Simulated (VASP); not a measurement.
# Which axis? Three views of AlN

AlN, hexagonal, space group P6₃mc (No. 186); a = 3.105 Å and c = 4.975 Å. Cell and atoms were relaxed with r²SCAN in VASP.

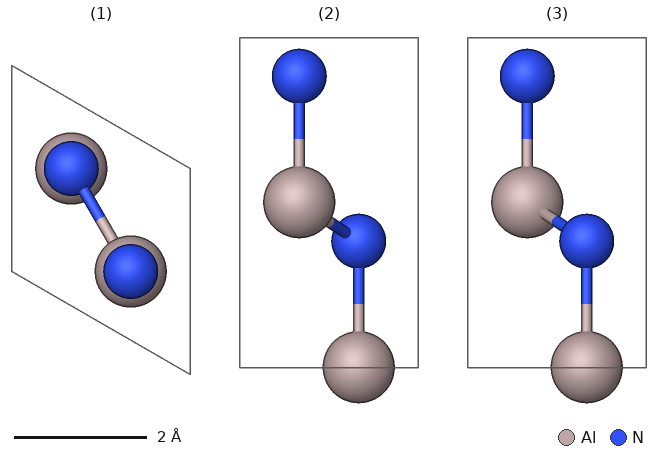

## Exercises

1. Which panel looks down c?

## Answers

1. Panel (1). Down c the outline of a hexagonal cell is a rhombus with angles of 60° and 120°, 3.11 Å on a side. The other two show rectangles of 2.69 by 4.98 Å, since a and b make an angle of 120° and so one of them is seen foreshortened.

Atoms that lie behind one another merge in such a view: the 4 balls drawn show at 4 places down a, 4 places down b and 2 places down c.

Cost of the run (VASP, cell relaxation, r2SCAN, AlN, 4 atoms, k-mesh 8×8×4, cutoff 520 eV): 21 s of wall time on 8 MPI ranks of Intel Xeon 6975P-C (Granite Rapids), shared host.
